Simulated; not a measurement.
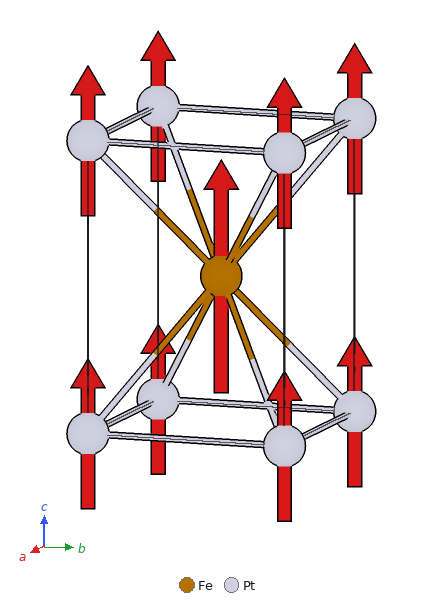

Structure drawing (ball-and-stick), viewed slightly off an axis. The wireframe shows the simulation cell. Arrows are the site magnetic moments above 0.25 μB; longer means larger, and red and blue are up and down (without spin-orbit coupling the axis itself is arbitrary).

This is the state reached for FePt. Method used: unnamed code, DFT PBEsol, scalar-relativistic, plane waves, PAW. It ran with a 420 eV plane-wave basis, a 22×22×16 mesh of k-points, Gaussian smearing of 0.15 eV, collinear spins.

How are the moments ordered?

Answer. Ferromagnetic (within this cell). Site moments: 1 Fe +2.7 μB and 1 Pt +0.4 μB. The net spin moment of the whole cell is 3.1 μB.

It goes back to a structure as deposited in the Crystallography Open Database. The cell was then strained or its atoms displaced on purpose. It went into a calculation with the program.

At this level of theory the cell isn't at rest (compressed, at 17 GPa), so its distances can differ from those at equilibrium, the more so the softer the solid, and its magnetic state may change on relaxation.

Timing: the PBEsol single point behind this (2 atoms in its input) took 41 s of wall time on 2 threads of Arm Neoverse V2, with a peak memory of 0.83 GiB. Launch command: `dft run input.yaml --threads 2 --pin off --max-ram 5120MiB --backend cpu --events-out ev --progress --plain --runs-dir out`. The host was shared, so the time is rough. The program was a development build.
